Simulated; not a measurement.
**Charge state −1 of In_Ga in Ga2O3 (R-3c)**

One charge state (−1) of a substitutional impurity in Ga2O3 (R-3c), run in a cell of 80 host atoms with 1 Ga taken out and 1 In put in.

Calculated with an electronic-structure code; plane-wave PAW DFT, PBEsol; relaxation and single points of a defect supercell at fixed charge in a uniform background.

## 1. Starting point

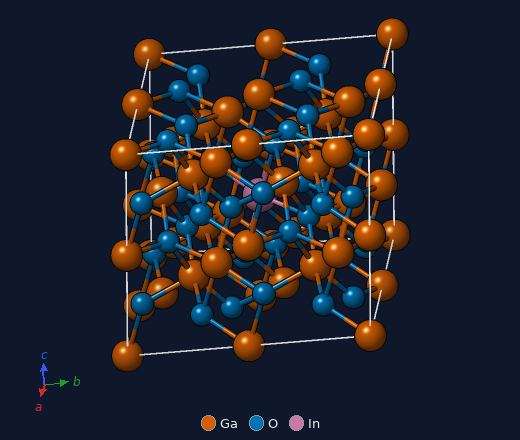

The starting structure, seen slightly off an axis (gallium orange, oxygen blue, indium pink). Bonds to atoms that aren't drawn are left out. Some periodic images of atoms are drawn too.

The cell holds 80 atoms: 31 Ga, 48 O and 1 In. Its edges and angles: a = 10.664 Å, b = 10.664 Å, c = 10.664 Å, α = 55.9°, β = 55.9°, γ = 55.9°. It derives from Ga2O3 (space group R-3c). Nearest the centre at fractional (0.572, 0.572, 0.572): In73 at 0.00 Å, O35 at 1.93 Å, O66 at 1.93 Å, O57 at 1.93 Å, O68 at 2.08 Å, O60 at 2.08 Å, O39 at 2.08 Å, Ga74 at 2.84 Å. The cell carries charge −1.

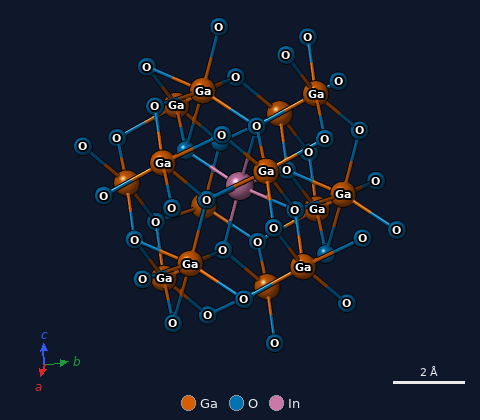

The atoms within 5 Å of the centre.

As a file:

```xyz
80
Lattice="5.0005 2.8870 8.9651 -5.0005 2.8870 8.9651 0.0000 -5.7741 8.9651" Properties=species:S:1:pos:R:3 pbc="T T T"
Ga    0.0000    0.0000   11.5073
Ga    0.0000    0.0000    8.6642
Ga    0.0000    0.0000    1.9403
Ga    0.0000    0.0000    4.7835
O     0.7571    1.5757    5.6032
O     0.9861   -1.4435    5.6032
O    -1.7432   -0.1322    5.6032
O    -0.7571   -1.5757    7.8445
O     1.7432    0.1322    7.8445
O    -0.9861    1.4435    7.8445
Ga    0.0000   -2.8870   15.9899
Ga    0.0000   -2.8870   13.1467
Ga    0.0000   -2.8870    6.4229
Ga    0.0000   -2.8870    9.2661
O     0.7571   -1.3113   10.0857
O     0.9861   -4.3306   10.0857
O    -1.7432   -3.0192   10.0857
O    -0.7571   -4.4628   12.3270
O     1.7432   -2.7548   12.3270
O    -0.9861   -1.4435   12.3270
Ga   -2.5002    1.4435   15.9899
Ga   -2.5002    1.4435   13.1467
Ga   -2.5002    1.4435    6.4229
Ga   -2.5002    1.4435    9.2661
O    -1.7432    3.0192   10.0857
O    -1.5142    0.0000   10.0857
O    -4.2434    1.3113   10.0857
O    -3.2573   -0.1322   12.3270
O    -0.7571    1.5757   12.3270
O    -3.4863    2.8870   12.3270
Ga   -2.5002   -1.4435   20.4724
Ga   -2.5002   -1.4435   17.6293
Ga   -2.5002   -1.4435   10.9054
Ga   -2.5002   -1.4435   13.7486
O    -1.7432    0.1322   14.5683
O    -1.5142   -2.8870   14.5683
O    -4.2434   -1.5757   14.5683
O    -3.2573   -3.0192   16.8096
O    -0.7571   -1.3113   16.8096
O    -3.4863    0.0000   16.8096
Ga    2.5002    1.4435   15.9899
Ga    2.5002    1.4435   13.1467
Ga    2.5002    1.4435    6.4229
Ga    2.5002    1.4435    9.2661
O     3.2573    3.0192   10.0857
O     3.4863    0.0000   10.0857
O     0.7571    1.3113   10.0857
O     1.7432   -0.1322   12.3270
O     4.2434    1.5757   12.3270
O     1.5142    2.8870   12.3270
Ga    2.5002   -1.4435   20.4724
Ga    2.5002   -1.4435   17.6293
Ga    2.5002   -1.4435   10.9054
Ga    2.5002   -1.4435   13.7486
O     3.2573    0.1322   14.5683
O     3.4863   -2.8870   14.5683
O     0.7571   -1.5757   14.5683
O     1.7432   -3.0192   16.8096
O     4.2434   -1.3113   16.8096
O     1.5142    0.0000   16.8096
Ga    0.0000    2.8870   20.4724
Ga    0.0000    2.8870   17.6293
Ga    0.0000    2.8870   10.9054
Ga    0.0000    2.8870   13.7486
O     0.7571    4.4628   14.5683
O     0.9861    1.4435   14.5683
O    -1.7432    2.7548   14.5683
O    -0.7571    1.3113   16.8096
O     1.7432    3.0192   16.8096
O    -0.9861    4.3306   16.8096
Ga    0.0000    0.0000   24.9550
Ga    0.0000    0.0000   22.1118
In    0.0000    0.0000   15.3880
Ga    0.0000    0.0000   18.2312
O     0.7571    1.5757   19.0508
O     0.9861   -1.4435   19.0508
O    -1.7432   -0.1322   19.0508
O    -0.7571   -1.5757   21.2921
O     1.7432    0.1322   21.2921
O    -0.9861    1.4435   21.2921
```

Screening for the image-charge correction: ε∞ = (4.48, 4.48, 4.35), ε0 = (13.06, 13.06, 18.86), from a response run on this crystal (DFPT, PBEsol) at that run's own cell.

The cell's shortest repeat is 10.0 Å.

The run is spin-polarised, with the moment locked to 1 μB.

## 2. Relaxation, PBEsol

Random displacements of about 0.05 Å break the site symmetry at the start, so that the relaxation can reach a distorted minimum if there is one. Forces are taken at one point at (¼, ¼, ¼). The cell holds 1 electron more than the neutral one, with a uniform background that keeps it neutral on the whole. The electron count is odd, so at least one spin is unpaired; this run locks the moment at 1 μB.

Input file qm1_M1.relax/input.yaml:

```yaml
crystal:
  lattice:
    - [2.50024695, 1.44351827, 4.48255119]
    - [-2.50024695, 1.44351827, 4.48255119]
    - [0.0, -2.88703649, 4.48255121]
  atoms:
    - { symbol: Ga, position: [0.85571286, 0.85571286, 0.85571286] }
    - { symbol: Ga, position: [0.64428714, 0.64428714, 0.64428714] }
    - { symbol: Ga, position: [0.14428714, 0.14428714, 0.14428714] }
    - { symbol: Ga, position: [0.35571286, 0.35571286, 0.35571286] }
    - { symbol: O, position: [0.75, 0.44719662, 0.05280338] }
    - { symbol: O, position: [0.44719662, 0.05280338, 0.75] }
    - { symbol: O, position: [0.05280338, 0.75, 0.44719662] }
    - { symbol: O, position: [0.25, 0.55280338, 0.94719662] }
    - { symbol: O, position: [0.94719662, 0.25, 0.55280338] }
    - { symbol: O, position: [0.55280338, 0.94719662, 0.25] }
  supercell: [2, 2, 2]
  defects: [{ substitution: { at: 72, symbol: In } }]
total_charge: -1
basis:
  ecutwfc: 420
  xc_grid: 2
hamiltonian:
  xc: pbesol
kpoints:
  mp_grid: { grid: [1, 1, 1], shift: [0.25, 0.25, 0.25] }
magnetization:
  spin_polarized: true
  initial_magnetization: 1
  spin_locking: { lock_magnetization: hard }
scf:
  occupations: { method: fixed }
  max_iter: 80
output:
  forces: true
  charged_corrections:
    epsilon: [4.48, 4.48, 4.35]
    static_epsilon: [13.06, 13.06, 18.86]
relax:
  f_tol: 0.02
  max_steps: 80
  random_displacement: { amplitude: 0.05, seed: 1023 }
checkpoint:
  write: "../qm1_M1.relax.run"
  compress: false
  write_wavefunctions: true
  write_every: 100000
```

The run is started by

```console
> dft run input.yaml --threads 8 --pin off --max-ram 22609MiB --backend cpu --events-out ev --progress --plain --runs-dir out
```

Numbers of over 12 decimals in the logs are rounded to 6 here.

Log:

```text
[... repeated set-up lines and file paths are left out, and long positions are rounded to six places ...]
Engine: dft, aarch64-unknown-linux-gnu
Pseudopotentials: kind: paw
Pseudopotential: Ga, paw, valence charge 13, recommended cutoff 420 eV (normal), Ga.paw
Pseudopotential: O, paw, valence charge 6, recommended cutoff 420 eV (normal), O.paw
Pseudopotential: In, paw, valence charge 13, recommended cutoff 420 eV (normal), In.paw
Functional definition: PBEsol
  exchange = pbesol_x
  correlation = pbesol_c
Crystal: 80 atoms, lattice volume = 776.554 Å³
Basis set: ecut = 420 eV, 15215 PW (Γ), exchange–correlation on 144×144×144 points (8 copies of the dense FFT grid, shifted against one another)
Bands: 433, of which v1, the nominal top of the filled ones, is band 353 counted from 1 (352 counted from 0)
Symmetry: 1 space group operations
k-points: 1
Non-local potential: Ga, projectors of the file, l = 0: 2, l = 1: 2, l = 2: 3, l = 3: 1
Non-local potential: O, projectors of the file, l = 0: 2, l = 1: 2, l = 2: 1
Non-local potential: In, projectors of the file, l = 0: 2, l = 1: 2, l = 2: 2, l = 3: 2
PAW form: soft (Blöchl's): semilocal exchange-correlation on the pseudo side does not see the compensation charge
PAW frozen core: Ga, regenerated for the run's functional, and the local potential with it (the file was generated under x = pbe(κ = 0.804, μ = 0.219515), c = pbe(β = 0.066725))
PAW frozen core: O, regenerated for the run's functional, and the local potential with it (the file was generated under x = pbe(κ = 0.804, μ = 0.219515), c = pbe(β = 0.066725))
PAW frozen core: In, regenerated for the run's functional, and the local potential with it (the file was generated under x = pbe(κ = 0.804, μ = 0.219515), c = pbe(β = 0.066725))
PAW one-centre angular grid: Ga, 590 points (default); XC on 64 Gauss nodes
PAW one-centre angular grid: O, 110 points (default); XC on 64 Gauss nodes
PAW one-centre angular grid: In, 590 points (default); XC on 64 Gauss nodes
Initial density: superposition of atomic densities (chi_scale 0.1, normalization cell, long waves kept (reshape's long-wave potential 0.08 eV rms))
Starting moments: Σ|m| = 1 μB on 80 of 80 sites
Initial wavefunctions: pseudopotential atomic-orbital guess
Functional: x = pbesol(κ = 0.804, μ = 0.123457), c = pbesol(β = 0.046)
SCF iter   1: F=—  HF=-148512.090435 eV  |F-HF|=—  |Δ(HF+E_count)|=         —  Δρ=5.26e-2 (↑4.97e-2 ↓5.26e-2)  dr2=3.59e1  dr2_m=1.79e-2  M=1.000 μB ∫|m|=1.073 μB  β_m=0.30  ethr=3.10e-3  ⟨swp⟩=5.0  Hψ=2410  notcnv=0  defer=154
preconditioner: auto → Resta (q_TF=auto, 2.685 Å⁻¹)  ε∞=4.5  [insulator: Δε(μ)=1.777 eV  Ē_g=18.967 eV  n_scr=276 (ndim 8)  ℏωp=35.4 eV  f_vac=0.000  ε∞_Penn≈4.5]
spin=Collinear: Resta preconditioning applied to the charge; magnetization (m = ρ↑ − ρ↓) channel mixes plain (no charge-response kernel on spin).
SCF iter   2: F=—  HF=-148505.054375 eV  |F-HF|=—  |Δ(HF+E_count)|=    7.04e0  Δρ=3.51e-2 (↑3.30e-2 ↓3.51e-2)  dr2=1.58e1  dr2_m=9.21e-3  M=1.000 μB ∫|m|=1.081 μB  β_m=0.57  ethr=3.10e-3  ⟨swp⟩=3.0  Hψ=1292  notcnv=0  defer=155
SCF iter   3: F=—  HF=-148499.505916 eV  |F-HF|=—  |Δ(HF+E_count)|=    5.55e0  Δρ=7.32e-3 (↑6.99e-3 ↓7.32e-3)  dr2=9.59e-1  dr2_m=3.27e-4  M=1.000 μB ∫|m|=1.105 μB  β_m=0.58  ethr=2.25e-3  ⟨swp⟩=2.5  Hψ=1024  notcnv=0  defer=156
SCF iter   4: F=—  HF=-148499.269648 eV  |F-HF|=—  |Δ(HF+E_count)|=   2.36e-1  Δρ=1.93e-3 (↑1.93e-3 ↓1.93e-3)  dr2=1.08e-1  dr2_m=1.60e-5  M=1.000 μB ∫|m|=1.113 μB  β_m=0.70  ethr=1.36e-4  ⟨swp⟩=2.0  Hψ=1556  notcnv=0  defer=156
SCF iter   5: F=—  HF=-148499.319177 eV  |F-HF|=—  |Δ(HF+E_count)|=   4.95e-2  Δρ=1.05e-3 (↑1.05e-3 ↓1.03e-3)  dr2=2.69e-2  dr2_m=2.14e-6  M=1.000 μB ∫|m|=1.115 μB  β_m=0.82  ethr=1.53e-5  ⟨swp⟩=2.5  Hψ=1416  notcnv=0  defer=157
SCF iter   6: F=—  HF=-148499.327160 eV  |F-HF|=—  |Δ(HF+E_count)|=   7.98e-3  Δρ=1.65e-4 (↑1.63e-4 ↓1.65e-4)  dr2=8.40e-4  dr2_m=3.89e-8  M=1.000 μB ∫|m|=1.116 μB  β_m=0.89  ethr=3.81e-6  ⟨swp⟩=2.0  Hψ=1326  notcnv=0  defer=157
SCF iter   7: F=—  HF=-148499.327148 eV  |F-HF|=—  |Δ(HF+E_count)|=   1.18e-5  Δρ=8.98e-5 (↑8.96e-5 ↓8.98e-5)  dr2=2.17e-4  dr2_m=8.11e-9  M=1.000 μB ∫|m|=1.116 μB  β_m=0.88  ethr=1.19e-7  ⟨swp⟩=2.0  Hψ=1454  notcnv=0  defer=153
SCF iter   8: F=—  HF=-148499.327187 eV  |F-HF|=—  |Δ(HF+E_count)|=   3.83e-5  Δρ=6.35e-5 (↑6.34e-5 ↓6.35e-5)  dr2=1.01e-4  dr2_m=2.49e-9  M=1.000 μB ∫|m|=1.115 μB  β_m=0.75  ethr=3.08e-8  ⟨swp⟩=2.0  Hψ=1419  notcnv=0  defer=153
SCF iter   9: F=-148499.327171 eV  HF=-148499.327170 eV  |F-HF|=1.45e-6  |Δ(HF+E_count)|=   1.69e-5  Δρ=9.92e-6 (↑9.87e-6 ↓9.92e-6)  dr2=3.10e-6  dr2_m=4.22e-10  M=1.000 μB ∫|m|=1.115 μB  ethr=1.42e-9  ⟨swp⟩=2.0  Hψ=2790  notcnv=0
SCF 1 converged in 9 iterations: F = -148499.327171 eV  dr2 = 3.10e-6
  greatest PAW one-centre occupation: 0.998 electrons in one spin orbital (limit 2), on the Ga atom at site 60 (counted from 0), in its partial waves of l = 2
relax step   1: F+E_penalty+E_count = -148499.32717133 eV  Δ(F+E_penalty+E_count) = +0.000e0 eV  max|allowed force component| = 3.685e0 eV/Å  Δτ_max = 0.0000 Å  (9 SCF iters, dr2 threshold 1.00e-5 eV, accepted)
[... the SCF cycles and remarks between the steps are left out from here to the last step ...]
relax step   2: F+E_penalty+E_count = -148501.46037633 eV  Δ(F+E_penalty+E_count) = -2.133e0 eV  max|allowed force component| = 8.471e-1 eV/Å  Δτ_max = 0.1341 Å  (6 SCF iters, dr2 threshold 1.00e-4 eV, accepted)
relax step   3: F+E_penalty+E_count = -148502.08891728 eV  Δ(F+E_penalty+E_count) = -6.285e-1 eV  max|allowed force component| = 1.751e-1 eV/Å  Δτ_max = 0.0750 Å  (6 SCF iters, dr2 threshold 4.48e-5 eV, accepted)
relax step   4: F+E_penalty+E_count = -148502.09830026 eV  Δ(F+E_penalty+E_count) = -9.383e-3 eV  max|allowed force component| = 2.253e-2 eV/Å  Δτ_max = 0.0128 Å  (6 SCF iters, dr2 threshold 1.92e-6 eV, accepted)
SCF iter   1: F=—  HF=-148502.099435 eV  |F-HF|=—  |Δ(HF+E_count)|=         —  Δρ=1.58e-4 (↑1.49e-4 ↓1.58e-4)  dr2=2.49e-4  dr2_m=2.88e-7  M=1.000 μB ∫|m|=1.115 μB  β_m=0.30  ethr=3.68e-7  ⟨swp⟩=4.0  Hψ=1945  notcnv=0  defer=157
SCF iter   2: F=—  HF=-148502.099381 eV  |F-HF|=—  |Δ(HF+E_count)|=   5.36e-5  Δρ=1.09e-4 (↑1.03e-4 ↓1.09e-4)  dr2=1.17e-4  dr2_m=1.48e-7  M=1.000 μB ∫|m|=1.115 μB  β_m=0.61  ethr=3.53e-8  ⟨swp⟩=1.0  Hψ=942  notcnv=0  defer=150
SCF iter   3: F=—  HF=-148502.099353 eV  |F-HF|=—  |Δ(HF+E_count)|=   2.78e-5  Δρ=1.00e-5 (↑9.80e-6 ↓1.00e-5)  dr2=2.66e-6  dr2_m=2.07e-9  M=1.000 μB ∫|m|=1.115 μB  β_m=0.68  ethr=1.67e-8  ⟨swp⟩=2.0  Hψ=1233  notcnv=0  defer=150
SCF iter   4: F=—  HF=-148502.098557 eV  |F-HF|=—  |Δ(HF+E_count)|=   7.97e-4  Δρ=5.10e-6 (↑5.03e-6 ↓5.10e-6)  dr2=7.96e-7  dr2_m=4.70e-10  M=1.000 μB ∫|m|=1.115 μB  β_m=0.76  ethr=3.78e-10  ⟨swp⟩=2.0  Hψ=1407  notcnv=0  defer=150
SCF iter   5: F=—  HF=-148502.098557 eV  |F-HF|=—  |Δ(HF+E_count)|=   2.74e-8  Δρ=1.95e-6 (↑1.90e-6 ↓1.95e-6)  dr2=1.30e-7  dr2_m=8.21e-11  M=1.000 μB ∫|m|=1.115 μB  β_m=0.76  ethr=1.13e-10  ⟨swp⟩=2.0  Hψ=1009  notcnv=0  defer=150
SCF iter   6: F=-148502.098557 eV  HF=-148502.098557 eV  |F-HF|=9.55e-9  |Δ(HF+E_count)|=   1.21e-8  Δρ=7.43e-7 (↑7.35e-7 ↓7.43e-7)  dr2=1.63e-8  dr2_m=5.85e-12  M=1.000 μB ∫|m|=1.115 μB  ethr=1.42e-11  ⟨swp⟩=3.0  Hψ=2248  notcnv=0
SCF 5 converged in 6 iterations: F = -148502.098557 eV  dr2 = 1.63e-8
relax step   5: F+E_penalty+E_count = -148502.09855651 eV  Δ(F+E_penalty+E_count) = -2.563e-4 eV  max|allowed force component| = 1.682e-3 eV/Å  Δτ_max = 0.0024 Å  (6 SCF iters, accepted)
NSCF: frozen V_eff on 1 k-points
the band table was solved once a step of the walk had ended and its energy, with any forces and stress, was formed, with the checks that follow a solve (3349 applications of the Hamiltonian). They found nothing against the state; [...]
SCF converged after 6 iterations
Stability checked in part: among states of this total moment the steps that led to this state did not find it unstable. No probe was made; neither looks for a lower state of another moment (fixed_total_moment; see scf.lower_state_search)
Magnetization: 1.0000 μB (353.0000 up, 352.0000 down)
Absolute magnetization: 1.0231 μB (∫|ρ↑−ρ↓|, with the PAW one-centre terms)
Spin contamination: 0.0000 ħ² per cell (⟨S²⟩ above its minimum at these occupations)
Per-site moments (μB) at R_I (Å): [(0.00582878, 0.796333), (0.00544711, 0.793771), (0.00566812, 0.794618), [... 77 left out ...]
Free energy (F): -148502.098557 eV
Harris-Foulkes:  -148502.098557 eV  (|F-HF|=9.55e-9)
Internal energy: -148502.098557 eV  (E = F + TS)
E sigma→0 (E₀):  -148502.098557 eV
Fermi energy:    12.271988 (↑ 12.271988, ↓ 9.083658) eV
--- Per-component energies (eV) ---
  E_band       = 77.576003
  E_kinetic    = 12318.760811
  E_local      = -67403.638874  (includes V_loc(G=0)·N_el)
  E_nonlocal   = 16169.865898
  E_hartree    = 30331.289937
  E_xc         = -5810.431858
  E_vxc        = -6372.931458  (∫ρ·V_xc dr)
  E_paw        = -72148.497718  (= ΣΔE_a)
  E_vpaw       = -15297.174286  (= ΣTr[D̂ρ^β])
  E_aug_tail   = 0.116015  (compensation charges beyond the density's cutoff)
  E_ewald      = -61988.244803
  E_core_change = 28.682035  (= ΣΔE_core)
  E_smearing   = -0.000000  (= −TS)
  E_closure    = 0.000000  (closes the sum)
  E_deformation_potential = -18.691866  (in the stress; not in F)
  Σ components = -148502.098557   (vs F -148502.098557, Δ=0.00e0)
--- Forces (eV/Å), atoms counted from 1 ---
  atom   1  Ga    -0.00025561    -0.00040255     0.00071643
  atom   2  Ga    -0.00019464     0.00023287    -0.00036395
  [... 8 atoms left out ...]
  atom  11  Ga    -0.00020581    -0.00082242     0.00021762
  [... 9 atoms left out ...]
  atom  21  Ga    -0.00032440     0.00061473     0.00043865
  [... 13 atoms left out ...]
  atom  35  O     -0.00109687     0.00007660    -0.00026412
  [... 3 atoms left out ...]
  atom  39  O      0.00032274     0.00040180    -0.00079669
  [... 17 atoms left out ...]
  atom  57  O     -0.00057839    -0.00041631     0.00037344
  [... 2 atoms left out ...]
  atom  60  O     -0.00051490    -0.00048550    -0.00061564
  [... 5 atoms left out ...]
  atom  66  O      0.00115230     0.00037745    -0.00018853
  [... 1 atom left out ...]
  atom  68  O     -0.00012051    -0.00073927    -0.00064202
  [... 4 atoms left out ...]
  atom  73  In    -0.00009897     0.00042363    -0.00048522
  atom  74  Ga    -0.00011172    -0.00011868     0.00101814
  [... 6 atoms left out ...]
  max |Σ_I F_I| component: 3.84e-5 eV/Å
--- Charged-cell corrections in eV (Makov–Payne, q = -1.000 e, ε = [13.060, 13.060, 18.860]) ---
  F (periodic)     = -148502.098557  (uncorrected; the corrections below are reported, never added to it)
  E_corr1          = +0.153107  (monopole, q²α_M/2ε̄L, of the cell on which ε is isotropic)
  F Makov-Payne    = -148501.945450  (F + E_corr1; no measured alignment; for a localised charge, not one spread in a band: unchecked)
  no potential alignment in this run, which stands beside a crystal: run the host's input off dft write-host-input, and read the two finished runs by dft place-levels (neither reads a slab, a wire or a sheet, whose cell leaves a vacuum)
--- Band table (eV) ---
  k-point 0 ↑: bands = ["-9.7549", "-9.2878", "-8.9583", "-8.9496", [... 425 left out ...] "20.8283", "20.8608", "20.8696", "21.1219"]
  k-point 0 ↓: bands = ["-9.7394", "-9.2725", "-8.9435", "-8.9350", [... 425 left out ...] "20.8577", "20.8906", "20.8986", "21.1529"]
--- Relaxed structure (5 steps of the walk, 5 accepted, 0 SCFs on fresh bases) ---
  F+E_penalty+E_count = -148502.09855651 eV   max|allowed force component| = 1.682e-3 eV/Å
  atoms:
    - { symbol: Ga, position: [0.427861, 0.428288, 0.428144] }
    - { symbol: Ga, position: [0.322540, 0.322960, 0.322845] }
    [... 8 atoms left out ...]
    - { symbol: Ga, position: [0.426329, 0.425007, 0.933700] }
    [... 9 atoms left out ...]
    - { symbol: Ga, position: [0.424581, 0.933819, 0.426630] }
    [... 13 atoms left out ...]
    - { symbol: O, position: [0.357859, 0.738438, 0.524635] }
    [... 3 atoms left out ...]
    - { symbol: O, position: [0.472101, 0.623167, 0.785758] }
    [... 17 atoms left out ...]
    - { symbol: O, position: [0.524347, 0.358264, 0.738314] }
    [... 2 atoms left out ...]
    - { symbol: O, position: [0.785464, 0.472528, 0.623031] }
    [... 5 atoms left out ...]
    - { symbol: O, position: [0.738003, 0.524770, 0.358148] }
    [... 1 atom left out ...]
    - { symbol: O, position: [0.622752, 0.785881, 0.472391] }
    [... 4 atoms left out ...]
    - { symbol: In, position: [0.568759, 0.569174, 0.569063] }
    - { symbol: Ga, position: [0.677957, 0.678381, 0.678235] }
    [... 6 atoms left out ...]
```

The job ended after 2.1 min (8 threads of Arm Neoverse V2, shared host; peak memory 4.1 GiB; 15 min of CPU time).

The steps of the relaxation:

```tsv
step	energy less that of the first step (eV)	largest force component (eV/Å)
1	0.0000	3.6849
2	-2.1332	0.8471
3	-2.7617	0.1751
4	-2.7711	0.0225
5	-2.7714	0.0017
```

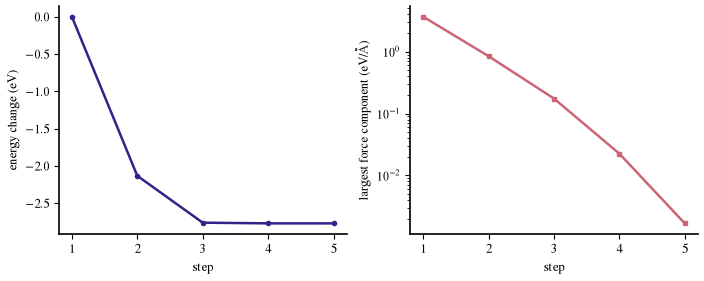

Energy and largest force along the relaxation.

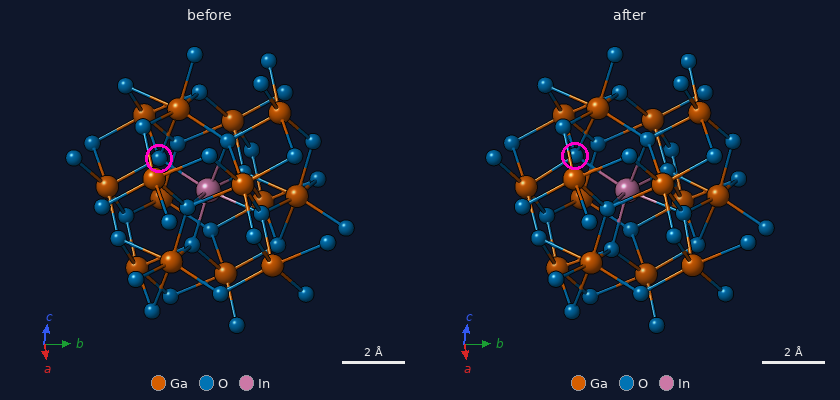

Before and after: the atoms that start within 5 Å of the centre. O57, which moves most, is ringed if it is among them.

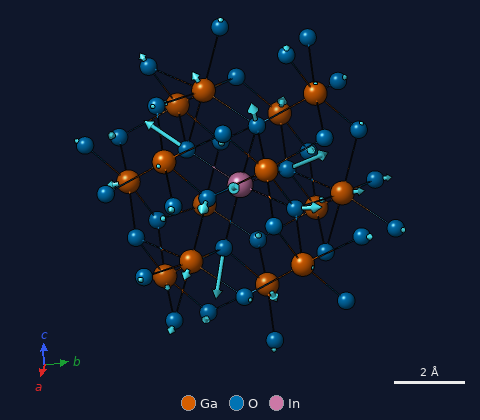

Displacements in the relaxation from the typed sites near the centre, exaggerated, the mean shift taken out; the longest in the cell stands for 0.16 Å.

The atoms that moved most (Å, from the sites as typed, ahead of the random displacement, the mean shift of all atoms taken out):

```tsv
atom	dx	dy	dz	length
O57	0.076	-0.139	-0.038	0.163
O66	0.082	0.135	-0.038	0.162
O35	-0.158	0.004	-0.038	0.162
In73	0.000	0.000	-0.086	0.086
O60	0.053	0.035	0.052	0.082
O39	0.004	-0.063	0.052	0.082
O68	-0.057	0.028	0.052	0.082
Ga54	0.043	-0.012	-0.025	0.051
```

The largest force component ends at 0.0017 eV/Å, within the tolerance of 0.02 eV/Å. The energy fell by 2.77 eV, counted from the randomly displaced start.

Neighbours of In73 at the end:

```tsv
atom	distance (Å)
O66	2.056
O57	2.056
O35	2.056
O60	2.211
O39	2.211
O68	2.212
Ga74	2.937
Ga11	3.015
Ga41	3.015
Ga21	3.015
```

[end of part 1 of 2]

[Logs are printed without paths, hosts, clocks, repeated set-up lines and the standing remarks that a program may print on its own settings, such as how far it seeks lower states.]

[Hosts, paths, dates, database ids (printed as entryN), source tags and the programs' standing remarks are cut or masked in the printed files.]

[A defect's name tells the site on which it was built; relaxed atoms can leave that site.]

[For some hosts the program warned that the k-mesh of the response run may be too coarse for force constants and the static dielectric constant; such warnings are not shown here.]
